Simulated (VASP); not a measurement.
# CrSiTe3: the band gap up a ladder of functionals, part 3 of 6

Which functional reproduces the measured band gap of CrSiTe3, and what does it cost? The start is a computed cell from the Materials Project.

VASP 6.6.1, plane waves and PAW; the level of theory is named at each step.

So far, least gap on mesh and path (eV): step 2 (bands, level LDA, k 3×3×3) 0.459; step 3 (bands, level PBEsol, k 3×3×3) 0.517.

### 4. Bands with r2SCAN, k 3×3×3

This step: r2SCAN, spin-polarised from a ferromagnetic start; plane waves and PAW (Cr_pv, Si, Te) (VASP 6.6.1).

r2SCAN adds the kinetic-energy density, costs more than a GGA and is run with LASPH.

Input file INCAR:

```
SYSTEM = CrSiTe3
PREC = Accurate
ENCUT = 400
EDIFF = 1E-06
NELM = 100
ISMEAR = 0
SIGMA = 0.02
LREAL = .FALSE.
ALGO = Normal
METAGGA = R2SCAN
LASPH = .TRUE.
NBANDS = 67
ISPIN = 2
MAGMOM = 3 3 0 0 0 0 0 0 0 0
LMAXMIX = 4
LORBIT = 11
LWAVE = .FALSE.
LCHARG = .FALSE.
KPAR = 2
NCORE = 4
```

Input file POSCAR:

```
CrSiTe3
1.0
    3.4152614328      1.9718021076      7.2576780084
   -3.4152614328      1.9718021076      7.2576780084
    0.0000000000     -3.9436042152      7.2576780084
Cr Si Te
2 2 6
Direct
    0.6661873000      0.6661873000      0.6661873000
    0.3338127000      0.3338127000      0.3338127000
    0.0522024200      0.0522024200      0.0522024200
    0.9477975800      0.9477975800      0.9477975800
    0.7211835100      0.0776504400      0.4397477900
    0.4397477900      0.7211835100      0.0776504400
    0.0776504400      0.4397477900      0.7211835100
    0.9223495600      0.5602522100      0.2788164900
    0.5602522100      0.2788164900      0.9223495600
    0.2788164900      0.9223495600      0.5602522100
```

Input file KPOINTS:

```
Automatic mesh
0
Gamma
3 3 3
0 0 0
```

Input file KPOINTS_OPT:

```
Line mode
12
Line-mode
Reciprocal
  0.00000000   0.00000000   0.00000000 GAMMA
  0.50000000   0.00000000   0.00000000 L

  0.50000000   0.00000000   0.00000000 L
  0.50000000   0.21587515  -0.21587515 B1

  0.78412485   0.50000000   0.21587515 B
  0.50000000   0.50000000   0.50000000 Z

  0.50000000   0.50000000   0.50000000 Z
  0.00000000   0.00000000   0.00000000 GAMMA

  0.00000000   0.00000000   0.00000000 GAMMA
  0.35793758   0.00000000  -0.35793758 X

  0.64206242   0.35793758   0.00000000 Q
  0.50000000   0.50000000   0.00000000 F

  0.50000000   0.50000000   0.00000000 F
  0.64206242   0.64206242   0.21587515 P1

  0.64206242   0.64206242   0.21587515 P1
  0.50000000   0.50000000   0.50000000 Z

  0.50000000   0.00000000   0.00000000 L
  0.78412485   0.35793758   0.35793758 P
```

PAW data sets: Cr_pv, Si and Te (PBE family, release 64).

Command:

```bash
$ mpirun -np 8 vasp_std
```

Numbers of over 12 decimals in the logs are rounded to 6 here.

Output:

```text
[banner, memory and clock lines left out]
running    8 mpi-ranks, on    1 nodes
[...]
[... a notice as in an earlier step ...]

 LDA part: xc-table for (None), standard interpolation
 POSCAR, INCAR and KPOINTS ok, starting setup
[...]
entering main loop
       N       E                     dE             d eps       ncg     rms          rms(c)
DAV:   1     0.216041423030E+03    0.21604E+03   -0.25827E+04  1784   0.729E+02
DAV:   2    -0.187105487225E+03   -0.40315E+03   -0.37598E+03  1786   0.188E+02
DAV:   3    -0.215443284365E+03   -0.28338E+02   -0.27848E+02  1967   0.528E+01
DAV:   4    -0.216035127401E+03   -0.59184E+00   -0.58773E+00  1944   0.749E+00
[...]
DAV:  24    -0.203525408775E+03    0.18463E-05   -0.59661E-07  1385   0.303E-03    0.522E-02
DAV:  25    -0.203525412626E+03   -0.38506E-05   -0.40324E-07  1238   0.269E-03    0.873E-03
DAV:  26    -0.203525412487E+03    0.13903E-06   -0.42684E-08   867   0.899E-04
   1 F= -.20352541E+03 E0= -.20352541E+03  d E =-.550814E-58  mag=     6.0000
 Start KPOINTS_OPT (optional k-point list driver)
k-point batch [1-6\108]
       N       E                     dE             ncg
DAV:   1    -0.167451169714E+03   -0.17919E+04     1784
DAV:   2    -0.254530949518E+04   -0.23779E+04     1820
DAV:   3    -0.269835607316E+04   -0.15305E+03     1935
DAV:   4    -0.270155997808E+04   -0.32039E+01     1984
DAV:   5    -0.270169457574E+04   -0.13460E+00     2328
DAV:   6    -0.270169550669E+04   -0.93094E-03     1877
DAV:   7    -0.270169553266E+04   -0.25977E-04     2112
DAV:   8    -0.270169553317E+04   -0.51003E-06     1541
[...]
k-point batch [103-108\108]
       N       E                     dE             ncg
DAV:   1    -0.128144774421E+03   -0.70071E+04     1792
DAV:   2    -0.254291616523E+04   -0.24148E+04     1823
DAV:   3    -0.270594747608E+04   -0.16303E+03     1944
DAV:   4    -0.270949853654E+04   -0.35511E+01     2064
DAV:   5    -0.270964659413E+04   -0.14806E+00     2248
DAV:   6    -0.270964765208E+04   -0.10580E-02     1845
DAV:   7    -0.270964768196E+04   -0.29881E-04     2106
DAV:   8    -0.270964768257E+04   -0.61177E-06     1525
```

It took 11 min on 8 MPI ranks of Intel Xeon 6975P-C (Granite Rapids), shared host; peak memory 2.4 GiB; 1.5 h of CPU time.

From OUTCAR (step 4):

```text
  Total       -0.0573100     -0.0573100     -0.1815606      0.0000004      0.0000000     -0.0000000
  in kB       -0.3131155     -0.3131155     -0.9919640      0.0000021      0.0000000     -0.0000000
  external PRESSURE =      -0.5393983 kB  Pullay stress =       0.0000000 kB

 POSITION                                       TOTAL-FORCE (eV/Angst)
 -----------------------------------------------------------------------------------
      0.00000      0.00000     14.50492        -0.000000      0.000000     -0.000288
      0.00000      0.00000      7.26812        -0.000000      0.000000      0.000288
      0.00000      0.00000      1.13661        -0.000000     -0.000000     -0.006478
      0.00000      0.00000     20.63643        -0.000000      0.000000      0.006478
      2.19783     -0.15905      8.98923        -0.002426      0.017825     -0.001461
     -0.96118      1.98290      8.98923        -0.014223     -0.011014     -0.001461
     -1.23666     -1.82386      8.98923         0.016650     -0.006811     -0.001461
      1.23666      1.82386     12.78381        -0.016650      0.006811      0.001461
      0.96118     -1.98290     12.78381         0.014223      0.011014      0.001461
     -2.19783      0.15905     12.78381         0.002426     -0.017825      0.001461
 -----------------------------------------------------------------------------------
    total drift:                               -0.000000      0.000000      0.000000

  FREE ENERGIE OF THE ION-ELECTRON SYSTEM (eV)
  ---------------------------------------------------
  free  energy   TOTEN  =      -203.5254124868 eV

  energy  without entropy=     -203.5254124868  energy(sigma->0) =     -203.52541249

 magnetization (x)
# of ion       s       p       d       tot
------------------------------------------
    1        0.076   0.044   3.159   3.279
    2        0.076   0.044   3.159   3.279
    3        0.004   0.027   0.000   0.031
    4        0.004   0.027   0.000   0.031
    5       -0.004  -0.128   0.005  -0.127
    6       -0.004  -0.128   0.005  -0.127
    7       -0.004  -0.128   0.005  -0.127
    8       -0.004  -0.128   0.005  -0.127
    9       -0.004  -0.128   0.005  -0.127
   10       -0.004  -0.128   0.005  -0.127
--------------------------------------------------
tot          0.135  -0.626   6.346   5.855

[... 2 parts as in an earlier step ...]

[... 1 further part left out ...]
[key lines of the parts left out:]
E-fermi :   5.0808
```

Spin up. The electronic bands at the labelled points (eV, zero at the valence-band top; v1 is the highest filled band, c1 the lowest empty one):

| point | v4 | v3 | v2 | v1 | c1 | c2 | c3 | c4 |
| --- | --- | --- | --- | --- | --- | --- | --- | --- |
| Γ | -1.17 | -0.42 | 0.00 | 0.00 | 1.19 | 1.19 | 1.80 | 1.81 |
| L | -1.15 | -1.03 | -0.94 | -0.40 | 0.86 | 1.35 | 1.41 | 1.57 |
| B1 | -1.18 | -0.90 | -0.76 | -0.53 | 0.93 | 1.19 | 1.51 | 1.77 |
| jump to B | -1.18 | -0.90 | -0.76 | -0.53 | 0.93 | 1.19 | 1.51 | 1.77 |
| Z | -1.41 | -0.77 | -0.02 | -0.02 | 0.94 | 0.94 | 1.80 | 1.81 |
| Γ | -1.17 | -0.42 | 0.00 | 0.00 | 1.19 | 1.19 | 1.80 | 1.81 |
| X | -1.06 | -0.97 | -0.73 | -0.54 | 0.96 | 1.31 | 1.39 | 1.80 |
| jump to Q | -1.06 | -0.97 | -0.73 | -0.54 | 0.96 | 1.31 | 1.39 | 1.80 |
| F | -1.14 | -1.00 | -0.89 | -0.70 | 0.81 | 1.17 | 1.57 | 1.62 |
| P1 | -1.12 | -0.98 | -0.78 | -0.72 | 0.87 | 1.07 | 1.53 | 1.61 |
| Z | -1.41 | -0.77 | -0.02 | -0.02 | 0.94 | 0.94 | 1.80 | 1.81 |
| jump to L | -1.15 | -1.03 | -0.94 | -0.40 | 0.86 | 1.35 | 1.41 | 1.57 |
| P | -1.12 | -0.98 | -0.78 | -0.72 | 0.87 | 1.07 | 1.53 | 1.61 |

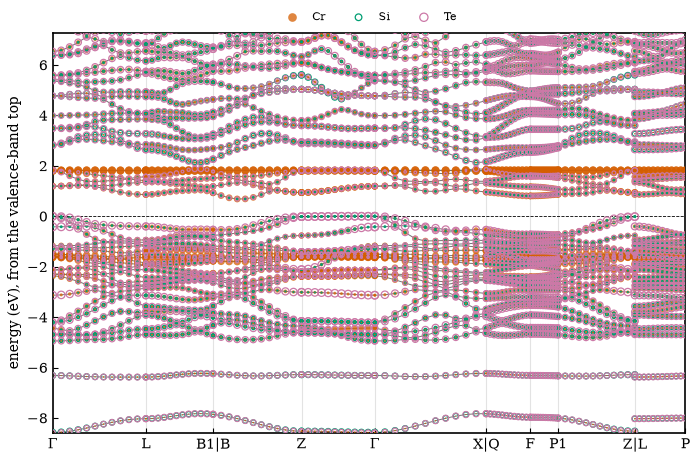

Electronic bands along the path; dots are coloured as in the legend, and their area grows with the weight.

The gap is 0.68 eV, indirect. Against LDA that is +0.23 eV; this run took 4.1 times the core time.

### 5. Bands with TB-mBJ, k 3×3×3

This step: TB-mBJ, spin-polarised from a ferromagnetic start; plane waves and PAW (Cr_pv, Si, Te) (VASP 6.6.1).

TB-mBJ is a local potential fitted to gaps: it costs far less than a hybrid but gives no energy.

INCAR, as its differences from that of step 4:

```diff
@@ -4,3 +4,3 @@
 EDIFF = 1E-06
-NELM = 100
+NELM = 150
 ISMEAR = 0
@@ -9,3 +9,3 @@
 ALGO = Normal
-METAGGA = R2SCAN
+METAGGA = MBJ
 LASPH = .TRUE.
```

POSCAR is that of step 4.

KPOINTS is that of step 4.

KPOINTS_OPT is that of step 4.

Command:

```bash
$ mpirun -np 8 vasp_std
```

Output:

```text
[... set-up lines as in an earlier step ...]
 entering main loop
       N       E                     dE             d eps       ncg     rms          rms(c)
DAV:   1     0.251528041116E+04    0.25153E+04   -0.24987E+04  1784   0.709E+02
DAV:   2     0.213263222843E+04   -0.38265E+03   -0.35616E+03  1794   0.182E+02
DAV:   3     0.210646311673E+04   -0.26169E+02   -0.25697E+02  2029   0.496E+01
DAV:   4     0.210575288330E+04   -0.71023E+00   -0.55604E+00  2026   0.688E+00
[...]
DAV:  28     0.170352607481E+04   -0.42826E+03   -0.33121E+03  2328   0.459E+01    0.112E+03
DAV:  29     0.852292633129E+03   -0.85123E+03   -0.35769E+04  1855   0.706E+02    0.100E+03
DAV:  30    -0.143038794071E+05   -0.15156E+05   -0.49369E+04  2226   0.267E+03BRMIX: very serious problems
 the old and the new charge density differ
 old charge density:    67.99995 new   68.00066
BRMIX: very serious problems
 the old and the new charge density differ
 old charge density:    67.99995 new   68.00066
    0.122E+03
DAV:  31     0.149130740411E+04    0.15795E+05   -0.41853E+03  1776   0.195E+02    0.103E+03
DAV:  32    -0.351104100454E+04   -0.50023E+04   -0.19512E+04  2059   0.711E+02BRMIX: very serious problems
 the old and the new charge density differ
 old charge density:    68.00013 new   70.59151
BRMIX: very serious problems
 the old and the new charge density differ
 old charge density:    68.00013 new   70.59151
    0.118E+03
DAV:  33     0.183214421790E+04    0.53432E+04   -0.10422E+04  1682   0.656E+02BRMIX: very serious problems
 the old and the new charge density differ
 old charge density:    70.59151 new   70.19237
BRMIX: very serious problems
 the old and the new charge density differ
 old charge density:    70.59151 new   70.19237
    0.273E+02
 WARNING: Sub-Space-Matrix is not hermitian in DAV            1
  1.281301061367745E-005
 WARNING: Sub-Space-Matrix is not hermitian in DAV            1
  1.281301061367745E-005
 WARNING: Sub-Space-Matrix is not hermitian in DAV            1
  1.281301061367745E-005
 WARNING: Sub-Space-Matrix is not hermitian in DAV            1
  1.281301061367745E-005
DAV:  34    -0.637919323754E+03   -0.24701E+04   -0.16338E+04  1911   0.103E+02BRMIX: very serious problems
 the old and the new charge density differ
 old charge density:    70.19237 new   77.40558
BRMIX: very serious problems
 the old and the new charge density differ
 old charge density:    70.19237 new   77.40558
    0.223E+03
 WARNING: Sub-Space-Matrix is not hermitian in DAV            6
 -3.669043227162789E-005
 WARNING: Sub-Space-Matrix is not hermitian in DAV            6
 WARNING: Sub-Space-Matrix is not hermitian in DAV            6
 -3.669043227162789E-005
 WARNING: Sub-Space-Matrix is not hermitian in DAV            6
 -3.669043227162789E-005
 -3.669043227162789E-005
[...]
-1410.27219228622
 WARNING: Sub-Space-Matrix is not hermitian in DAV            9
  -541.936127361805
 WARNING: Sub-Space-Matrix is not hermitian in DAV           10
  -587.637179740014
 WARNING: Sub-Space-Matrix is not hermitian in DAV           11
  -459.603241242405
 WARNING: Sub-Space-Matrix is not hermitian in DAV           12
  -288.258351489628
 WARNING: Sub-Space-Matrix is not hermitian in DAV           13
  -1030.09323952315
 WARNING: Sub-Space-Matrix is not hermitian in DAV           14
  -124.233798581667
 WARNING: Sub-Space-Matrix is not hermitian in DAV           15
  -830.199002877068
 WARNING: Sub-Space-Matrix is not hermitian in DAV           16
  -1410.27219228622
 WARNING: Sub-Space-Matrix is not hermitian in DAV            9
  -541.936127361805
 WARNING: Sub-Space-Matrix is not hermitian in DAV           10
  -587.637179740014
 WARNING: Sub-Space-Matrix is not hermitian in DAV           11
  -459.603241242405
 WARNING: Sub-Space-Matrix is not hermitian in DAV           12
  -288.258351489628
 WARNING: Sub-Space-Matrix is not hermitian in DAV           13
  -1030.09323952315
 WARNING: Sub-Space-Matrix is not hermitian in DAV           14
  -124.233798581667
 WARNING: Sub-Space-Matrix is not hermitian in DAV           15
  -830.199002877068
 WARNING: Sub-Space-Matrix is not hermitian in DAV           16
  -1410.27219228622
 WARNING: Sub-Space-Matrix is not hermitian in DAV            9
  -541.936127361805
 WARNING: Sub-Space-Matrix is not hermitian in DAV           10
  -587.637179740014
 WARNING: Sub-Space-Matrix is not hermitian in DAV           11
  -459.603241242405
 WARNING: Sub-Space-Matrix is not hermitian in DAV           12
  -288.258351489628
 WARNING: Sub-Space-Matrix is not hermitian in DAV           13
  -1030.09323952315
 WARNING: Sub-Space-Matrix is not hermitian in DAV           14
  -124.233798581667
 WARNING: Sub-Space-Matrix is not hermitian in DAV           15
  -830.199002877068
 WARNING: Sub-Space-Matrix is not hermitian in DAV           16
  -1410.27219228622
 -----------------------------------------------------------------------------
|                                                                             |
|     EEEEEEE  RRRRRR   RRRRRR   OOOOOOO  RRRRRR      ###     ###     ###     |
|     E        R     R  R     R  O     O  R     R     ###     ###     ###     |
|     E        R     R  R     R  O     O  R     R     ###     ###     ###     |
|     EEEEE    RRRRRR   RRRRRR   O     O  RRRRRR       #       #       #      |
|     E        R   R    R   R    O     O  R   R                               |
|     E        R    R   R    R   O     O  R    R      ###     ###     ###     |
|     EEEEEEE  R     R  R     R  OOOOOOO  R     R     ###     ###     ###     |
|                                                                             |
|     EDDAV: Call to ZHEGV failed. Returncode = 10 2 16                       |
|                                                                             |
|       ---->  I REFUSE TO CONTINUE WITH THIS SICK JOB ... BYE!!! <----       |
|                                                                             |
 -----------------------------------------------------------------------------

Abort(1) on node <host> (rank 0 in comm 0): application called MPI_Abort(MPI_COMM_WORLD, 1) - process 0
Abort(1) on node <host> (rank 3 in comm 0): application called MPI_Abort(MPI_COMM_WORLD, 1) - process 3
Abort(1) on node <host> (rank 1 in comm 0): application called MPI_Abort(MPI_COMM_WORLD, 1) - process 1
```

The job ended after 3.5 min (8 MPI ranks).

The run ended with an error.

VASP's message: “EDDAV: Call to ZHEGV failed. Returncode = 10 2 16”. No number of this run is used.

(Continued in part 4 of 6.)

[Lines on the potential files, build, host, timing and source positions are cut from VASP's logs without a mark.]

[Logs are printed without paths, hosts, clocks, repeated set-up lines and the standing remarks that a program may print on its own settings, such as how far it seeks lower states.]

[Hosts, paths, dates, database ids (printed as entryN), source tags and the programs' standing remarks are cut or masked in the printed files.]

[A measured line is paired with the nearest computed mode of its activity, which favours agreement.]

[In band tables of VASP the shares of atoms and orbitals are scaled to a sum of 1 inside the atoms' spheres.]
